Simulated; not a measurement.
**Single-point calculation, with input and output: GdNbO₄ (part 1 of 2)**

The run: single-point calculation of GdNbO₄ (C2/c, 12 atoms in the cell). Method and program: DFT PBE, scalar-relativistic, plane waves, PAW, spin-polarised.

The structure derives from a Materials Project entry. Figures and captions count atoms from 1; the log counts them from 0 in places.

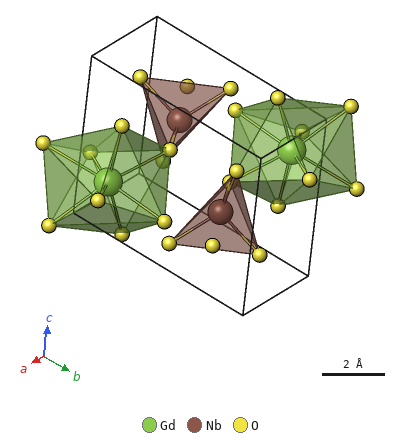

*The structure (polyhedral view of the cell of the calculation, seen slightly off an axis; polyhedra are completed across the faces of the cell). An atom can appear more than once, as a periodic image.*

Key numbers

```json
{"quantity": "outcome", "value": "converged"}
{"quantity": "space group (tolerance 0.01 Å)", "value": "C2/c (15)"}
{"quantity": "electrons treated", "value": "110"}
{"quantity": "free energy", "value": "−32326.3112 eV"}
{"quantity": "Fermi energy", "value": "11.618 eV"}
{"quantity": "gap on the k-point mesh", "value": "3.22 eV"}
{"quantity": "net moment of the cell", "value": "14.00 μB"}
{"quantity": "integrated absolute moment", "value": "14.02 μB"}
{"quantity": "pressure", "value": "−2.07 GPa"}
{"quantity": "largest force (length of the vector)", "value": "0.663 eV/Å"}
{"quantity": "hardware", "value": "8 threads of Arm Neoverse V2, 24 GiB of memory available, shared host"}
{"quantity": "wall time", "value": "14 s (CPU time 1.8 min)"}
{"quantity": "peak memory", "value": "1.3 GiB"}
```

Remarks

The electronic state found may not be the lowest one. Semilocal DFT without U tends to delocalise the f electrons of such compounds and to underestimate the gap.

The input
```yaml
crystal:
  lattice:
    - [3.59386497, -5.58640546, 0.0]
    - [3.59386497, 5.58640546, 0.0]
    - [-3.42112253, 0.0, 3.86859964]
  atoms:
    - { symbol: Gd, position: [0.12887701, 0.87112299, 0.75], spin: 7.0 }
    - { symbol: Gd, position: [0.87112299, 0.12887701, 0.25], spin: 7.0 }
    - { symbol: Nb, position: [0.60640127, 0.39359873, 0.75] }
    - { symbol: Nb, position: [0.39359873, 0.60640127, 0.25] }
    - { symbol: O, position: [0.28670314, 0.22317177, 0.29782721] }
    - { symbol: O, position: [0.77682823, 0.71329686, 0.20217279] }
    - { symbol: O, position: [0.71329686, 0.77682823, 0.70217279] }
    - { symbol: O, position: [0.22317177, 0.28670314, 0.79782721] }
    - { symbol: O, position: [0.8687769, 0.44816558, 0.66153376] }
    - { symbol: O, position: [0.55183442, 0.1312231, 0.83846624] }
    - { symbol: O, position: [0.1312231, 0.55183442, 0.33846624] }
    - { symbol: O, position: [0.44816558, 0.8687769, 0.16153376] }
basis:
  ecutwfc: 420
kpoints:
  mp_grid: { grid: [4, 4, 6] }
hamiltonian:
  xc: pbe
scf:
  occupations: { method: gaussian, width: 0.1 }
  lower_state_search: "off"
output:
  forces: true
  stress: true
  eigenvalues: true
  populations: true
  hubbard: { sites: [{ species: Gd, l: f }] }
magnetization:
  spin_polarized: true
```

Launch command:
```bash
dft run input.yaml --threads 8 --pin off --max-ram 14336MiB --backend cpu --events-out ev --progress --plain --runs-dir out
```

Output
```
Gd: projections on atomic orbitals take those of the free atom [Kr 4d10] 4f7 5s2 5p6 5d1 6s2, of charge +0.00 (hamiltonian.pseudopotentials.projection_atoms); the dataset's partial waves leave at most 2.5e-4 of an orbital's norm unspanned inside its sphere
Engine: dft, aarch64-unknown-linux-gnu
Pseudopotentials: kind: paw
Pseudopotential: Gd, paw, valence charge 18, recommended cutoff 420 eV (normal), Gd.paw
Pseudopotential: Nb, paw, valence charge 13, recommended cutoff 420 eV (normal), Nb.paw
Pseudopotential: O, paw, valence charge 6, recommended cutoff 420 eV (normal), O.paw
Functional definition: PBE
  parameter kappa = 0.804
  parameter beta = 0.06672455060314922
  exchange = pbe_x(kappa = kappa, mu = beta*pi^2/3)
  correlation = pbe_c(beta = beta)
Crystal: 12 atoms, lattice volume = 155.338 Å³
Basis set: ecut = 420 eV, 3029 PW (Γ), exchange–correlation on 90×90×72 points (8 copies of the dense FFT grid, shifted against one another)
Bands: 75, of which v1, the nominal top of the filled ones, is band 55 counted from 1 (54 counted from 0)
Symmetry: 4 space group operations
Space group: C2/c (ITA 15), of the structure as read, at distance tolerance 5.4e-5 Å
Magnetic group: BNS 15.85 (UNI 92), of the structure as read, at distance tolerance 5.4e-5 Å
k-points: 34 of 96
Non-local potential: Gd, projectors of the file, l = 0: 3, l = 1: 2, l = 2: 2, l = 3: 3
Non-local potential: Nb, projectors of the file, l = 0: 3, l = 1: 2, l = 2: 2, l = 3: 1
Non-local potential: O, projectors of the file, l = 0: 2, l = 1: 2, l = 2: 1
PAW form: soft (Blöchl's): semilocal exchange-correlation on the pseudo side does not see the compensation charge
PAW one-centre angular grid: Gd, 590 points (default); XC on 64 Gauss nodes
PAW one-centre angular grid: Nb, 590 points (default); XC on 64 Gauss nodes
PAW one-centre angular grid: O, 110 points (default); XC on 64 Gauss nodes
Initial density: superposition of atomic densities (chi_scale 0.1, normalization cell, long waves kept (reshape's long-wave potential 0.01 eV rms))
Starting moments: Σ|m| = 14 μB on 2 of 12 sites
Initial wavefunctions: pseudopotential atomic-orbital guess
Functional: x = pbe(κ = 0.804, μ = 0.2195149727645171), c = pbe(β = 0.06672455060314922)
SCF iter   1: F=—  HF=-32335.116260 eV  |F-HF|=—  |Δ(HF+E_count)|=         —  Δρ=4.49e-1 (↑1.93e-1 ↓4.49e-1)  dr2=7.98e2  dr2_m=3.07e1  M=4.149 μB ∫|m|=4.149 μB  β_m=0.03  ethr=3.10e-3  ⟨swp⟩=6.0  Hψ=18373  notcnv=0
Mixer restart at iter 1: flushing history
preconditioner: auto → Kerker (q_TF=auto, 2.576 Å⁻¹)  [metal: Δε(μ)=0.006 eV  Ē_g=13.844 eV  σ=0.100 eV  W_gap=0.03  n_scr=36 (ndim 8)  ℏωp=30.1 eV  f_vac=0.000  D(μ)=17.75/eV (n_scr^D=248)]
spin=Collinear: Kerker preconditioning applied to the charge; magnetization (m = ρ↑ − ρ↓) channel mixes plain (no charge-response kernel on spin).
SCF iter   2: F=—  HF=-32324.556463 eV  |F-HF|=—  |Δ(HF+E_count)|=    1.06e1  Δρ=1.70e-1 (↑1.70e-1 ↓1.57e-1)  dr2=2.47e1  dr2_m=3.57e1  M=14.000 μB ∫|m|=14.000 μB  β_m=1.00  ethr=3.10e-3  ⟨swp⟩=3.6  Hψ=9978  notcnv=0  defer=838
preconditioner: auto → Resta (q_TF=auto, 2.576 Å⁻¹)  ε∞=5.7  [insulator: Δε(μ)=0.484 eV  Ē_g=13.919 eV  σ=0.100 eV  W_gap=1.00  n_scr=36 (ndim 8)  ℏωp=30.1 eV  f_vac=0.000  D(μ)=0.00/eV (n_scr^D=0)  ε∞_Penn≈5.7]
spin=Collinear: Resta preconditioning applied to the charge; magnetization (m = ρ↑ − ρ↓) channel mixes plain (no charge-response kernel on spin).
SCF iter   3: F=—  HF=-32317.757624 eV  |F-HF|=—  |Δ(HF+E_count)|=    6.80e0  Δρ=8.11e-2 (↑4.82e-2 ↓8.11e-2)  dr2=4.25e1  dr2_m=5.51e-1  M=13.311 μB ∫|m|=13.311 μB  β_m=0.18  ethr=3.10e-3  ⟨swp⟩=3.0  Hψ=10998  notcnv=0  defer=580
Mixer restart at iter 3: flushing history
SCF iter   4: F=—  HF=-32319.643875 eV  |F-HF|=—  |Δ(HF+E_count)|=    1.89e0  Δρ=5.58e-2 (↑3.29e-2 ↓5.58e-2)  dr2=4.10e0  dr2_m=2.05e0  M=14.000 μB ∫|m|=14.029 μB  β_m=0.42  ethr=3.10e-3  ⟨swp⟩=3.5  Hψ=10771  notcnv=0  defer=609
Mixer restart at iter 4: flushing history
SCF iter   5: F=—  HF=-32319.895104 eV  |F-HF|=—  |Δ(HF+E_count)|=   2.51e-1  Δρ=3.76e-2 (↑2.34e-2 ↓3.76e-2)  dr2=2.68e0  dr2_m=7.62e-1  M=14.000 μB ∫|m|=14.017 μB  β_m=0.74  ethr=3.10e-3  ⟨swp⟩=1.8  Hψ=6185  notcnv=0  defer=656
Mixer restart at iter 5: flushing history
SCF iter   6: F=—  HF=-32321.333230 eV  |F-HF|=—  |Δ(HF+E_count)|=    1.44e0  Δρ=1.87e-2 (↑1.55e-2 ↓1.87e-2)  dr2=1.36e0  dr2_m=7.26e-2  M=14.000 μB ∫|m|=14.004 μB  β_m=1.00  ethr=2.44e-3  ⟨swp⟩=2.5  Hψ=6310  notcnv=0  defer=662
SCF iter   7: F=—  HF=-32323.580692 eV  |F-HF|=—  |Δ(HF+E_count)|=    2.25e0  Δρ=7.70e-3 (↑7.62e-3 ↓7.70e-3)  dr2=2.32e-1  dr2_m=3.87e-3  M=14.000 μB ∫|m|=14.004 μB  β_m=0.30  ethr=1.23e-3  ⟨swp⟩=2.6  Hψ=9107  notcnv=0  defer=685
Mixer restart at iter 7: flushing history
spin-set hold released at iteration 7 (site moments contracting): the magnetisation degrees of freedom join the quasi-Newton model from the next iteration; the mixer history was flushed
SCF iter   8: F=—  HF=-32324.946601 eV  |F-HF|=—  |Δ(HF+E_count)|=    1.37e0  Δρ=5.78e-3 (↑5.76e-3 ↓5.78e-3)  dr2=1.42e-1  dr2_m=2.05e-3  M=14.000 μB ∫|m|=14.004 μB  β_m=0.65  ethr=2.10e-4  ⟨swp⟩=2.3  Hψ=7149  notcnv=0  defer=688
SCF iter   9: F=—  HF=-32326.308421 eV  |F-HF|=—  |Δ(HF+E_count)|=    1.36e0  Δρ=2.52e-3 (↑2.52e-3 ↓1.88e-3)  dr2=2.18e-2  dr2_m=6.82e-4  M=14.000 μB ∫|m|=14.012 μB  β_m=0.71  ethr=1.29e-4  ⟨swp⟩=3.1  Hψ=9574  notcnv=0  defer=684
SCF iter  10: F=—  HF=-32326.310709 eV  |F-HF|=—  |Δ(HF+E_count)|=   2.29e-3  Δρ=1.44e-3 (↑1.39e-3 ↓1.44e-3)  dr2=1.40e-2  dr2_m=1.09e-4  M=14.000 μB ∫|m|=14.015 μB  β_m=0.67  ethr=1.98e-5  ⟨swp⟩=2.8  Hψ=8365  notcnv=0  defer=588
SCF iter  11: F=—  HF=-32326.309914 eV  |F-HF|=—  |Δ(HF+E_count)|=   7.95e-4  Δρ=4.23e-4 (↑4.23e-4 ↓3.69e-4)  dr2=1.23e-3  dr2_m=9.03e-6  M=14.000 μB ∫|m|=14.015 μB  β_m=0.83  ethr=1.28e-5  ⟨swp⟩=2.0  Hψ=6752  notcnv=0  defer=588
SCF iter  12: F=—  HF=-32326.311026 eV  |F-HF|=—  |Δ(HF+E_count)|=   1.11e-3  Δρ=1.67e-4 (↑1.66e-4 ↓1.67e-4)  dr2=2.34e-4  dr2_m=1.45e-7  M=14.000 μB ∫|m|=14.016 μB  β_m=0.92  ethr=1.12e-6  ⟨swp⟩=2.1  Hψ=6808  notcnv=0  defer=576
SCF iter  13: F=—  HF=-32326.311268 eV  |F-HF|=—  |Δ(HF+E_count)|=   2.42e-4  Δρ=2.28e-4 (↑2.28e-4 ↓2.24e-4)  dr2=3.00e-4  dr2_m=2.97e-7  M=14.000 μB ∫|m|=14.016 μB  β_m=0.72  ethr=2.12e-7  ⟨swp⟩=2.0  Hψ=8139  notcnv=0  defer=576
SCF iter  14: F=—  HF=-32326.311236 eV  |F-HF|=—  |Δ(HF+E_count)|=   3.13e-5  Δρ=1.79e-5 (↑1.79e-5 ↓1.61e-5)  dr2=1.74e-6  dr2_m=1.95e-8  M=14.000 μB ∫|m|=14.016 μB  β_m=0.86  ethr=2.12e-7  ⟨swp⟩=2.0  Hψ=7198  notcnv=0  defer=572
SCF iter  15: F=—  HF=-32326.311176 eV  |F-HF|=—  |Δ(HF+E_count)|=   6.04e-5  Δρ=1.49e-5 (↑1.38e-5 ↓1.49e-5)  dr2=1.30e-6  dr2_m=3.05e-9  M=14.000 μB ∫|m|=14.016 μB  β_m=0.75  ethr=1.58e-9  ⟨swp⟩=2.0  Hψ=8610  notcnv=0  defer=573
SCF iter  16: F=—  HF=-32326.311176 eV  |F-HF|=—  |Δ(HF+E_count)|=   2.58e-8  Δρ=5.60e-6 (↑5.60e-6 ↓4.84e-6)  dr2=1.50e-7  dr2_m=1.11e-8  M=14.000 μB ∫|m|=14.016 μB  β_m=0.84  ethr=1.18e-9  ⟨swp⟩=2.0  Hψ=7808  notcnv=0  defer=573
iter 17 met the thresholds in force, and the SCF goes on: an eigenvalue changes by 0.26 meV, over its tolerance of 0.07 meV (output.eigenvalues, Limitations)
SCF iter  17: F=-32326.311176 eV  HF=-32326.311176 eV  |F-HF|=2.52e-8  |Δ(HF+E_count)|=   1.74e-7  Δρ=1.79e-6 (↑1.69e-6 ↓1.79e-6)  dr2=2.69e-8  dr2_m=2.06e-10  M=14.000 μB ∫|m|=14.016 μB  β_m=0.92  ethr=9.09e-11  ⟨swp⟩=13.0  Hψ=24349  notcnv=0
iter 18 met the thresholds in force, and the SCF goes on: an eigenvalue changes by 0.07 meV, over its tolerance of 0.06 meV (output.eigenvalues, Limitations)
SCF iter  18: F=-32326.311176 eV  HF=-32326.311176 eV  |F-HF|=3.20e-9  |Δ(HF+E_count)|=   3.46e-8  Δρ=6.22e-7 (↑6.22e-7 ↓6.00e-7)  dr2=3.34e-9  dr2_m=5.13e-11  M=14.000 μB ∫|m|=14.016 μB  β_m=1.00  ethr=2.44e-11  ⟨swp⟩=1.2  Hψ=13477  notcnv=0
Mixer restart at iter 18: flushing history
SCF iter  19: F=-32326.311176 eV  HF=-32326.311176 eV  |F-HF|=5.20e-9  |Δ(HF+E_count)|=   5.92e-9  Δρ=7.07e-7 (↑7.07e-7 ↓6.70e-7)  dr2=4.69e-9  dr2_m=1.78e-11  M=14.000 μB ∫|m|=14.016 μB  ethr=3.04e-12  ⟨swp⟩=1.3  Hψ=13586  notcnv=0
SCF 1 converged in 19 iterations: F = -32326.311176 eV  dr2 = 4.69e-9
  greatest PAW one-centre occupation: 0.999 electrons in one spin orbital (limit 2), on the Gd atom at site 1 (counted from 0), in its partial waves of l = 0
```

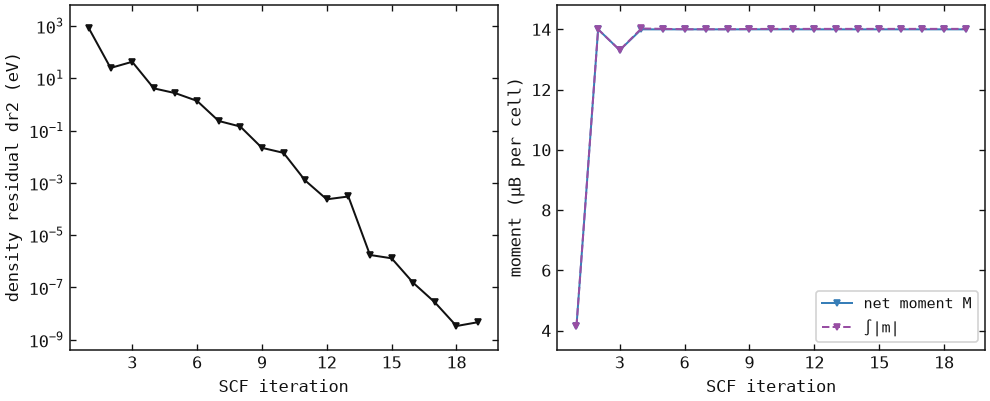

*Convergence of the self-consistent field: density residual dr2 and magnetic moment against the SCF iteration.*

The residual falls almost steadily, with no more than small rises. The net moment goes from 4.1 to 14.0 μB per cell.

```
SCF converged after 19 iterations
an eigenvalue changed by more than its tolerance at an iteration that met the thresholds in force, so the SCF went on 2 times, its first undamped step at iteration 18: the last check found none over its tolerance
Magnetization: 14.0000 μB (62.0000 up, 48.0000 down)
Absolute magnetization: 14.0170 μB (∫|ρ↑−ρ↓|, with the PAW one-centre terms)
Spin contamination: 0.0131 ħ² per cell (⟨S²⟩ above its minimum at these occupations)
Per-site moments (μB) at R_I (Å): [(6.8256235392741225, 0.9741154804891746), (6.8256235392741225, 0.9741154804891744), (0.0045029459731934715, 0.7764793391023266), (0.0045029459731932425, 0.7764793391023266), (0.0031441870499044657, 0.8042531889625072), (0.0031441870499047957, 0.8042531889625072), (0.0031441870499050767, 0.8042531889625074), (0.0031441870499052164, 0.8042531889625071), (0.0017038987853284994, 0.7764793391023267), (0.0017038987853292057, 0.7764793391023266), (0.0017038987853288568, 0.7764793391023266), (0.0017038987853287837, 0.7764793391023268)]
Free energy (F): -32326.311176 eV
Harris-Foulkes:  -32326.311176 eV  (|F-HF|=5.20e-9)
Internal energy: -32326.311176 eV  (E = F + TS)
E sigma→0 (E₀):  -32326.311176 eV
Fermi energy:    11.618149 eV
--- Per-component energies (eV) ---
  E_band       = -263.981884
  E_kinetic    = 2993.395819
  E_local      = -8210.512776  (includes V_loc(G=0)·N_el)
  E_nonlocal   = 1190.844396
  E_hartree    = 3077.195542
  E_xc         = -1411.427043
  E_vxc        = -1689.075789  (∫ρ·V_xc dr)
  E_paw        = -20305.948067  (= ΣΔE_a)
  E_vpaw       = -703.042198  (= ΣTr[D̂ρ^β])
  E_aug_tail   = 0.019648  (compensation charges beyond the density's cutoff)
  E_ewald      = -9659.878696
  E_smearing   = -0.000000  (= −TS)
  E_closure    = -0.000000  (closes the sum)
  Σ components = -32326.311176   (vs F -32326.311176, Δ=0.00e0)
```
